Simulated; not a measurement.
# ZnO: Seebeck coefficient, conductivity and power factor with holes

ZnO in the tetragonal space group P4₂/mnm; a = 5.517 Å and c = 3.241 Å, at 600 K. Bands from the unnamed code (r²SCAN, 8 × 8 × 14 k-points) were interpolated to a fine mesh. Transport follows from them with one relaxation time τ for all states and with bands that stay as they are when carriers are added. The cell was relaxed with PBEsol.

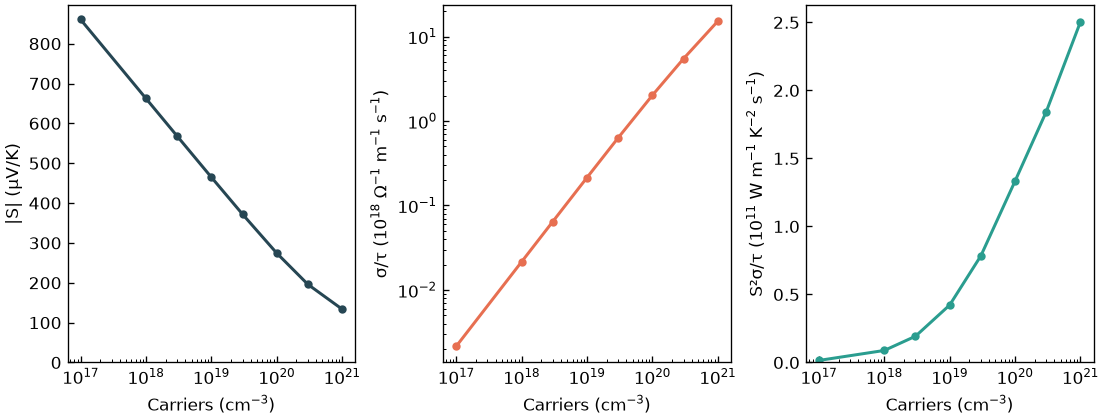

More holes conduct better but lower |S|; S²σ weighs the two. Here S²σ/τ still rises at 10²¹ cm⁻³, the heaviest doping shown, where |S| is 134 µV/K. To turn this into a power factor one needs τ, which these bands don't give: with τ = 10 fs it would be 25 µW cm⁻¹ K⁻². Whether the crystal can be doped that far is another question. This is not the usual form of ZnO, which has the space group P6₃mc.

Unless a measurement is named, the values are calculated.

Measured cost of this study's runs, whether or not they are used above (unnamed code, r2SCAN, ZnO, 8 atoms, k-mesh 4×4×8, cutoff 600 eV), all on 4 threads of Arm Neoverse V2, shared host:

| run | dense mesh | wall time |
| --- | --- | --- |
| SCF | – | 7.8 s |
| SCF, dense-mesh levels and bands, from a saved state | 8×8×14 | 21 s |
| SCF and states at listed k-points, from a saved state | – | 15 s |

Each time is that of one step. Some steps read the files of earlier runs, which need not all be listed here.
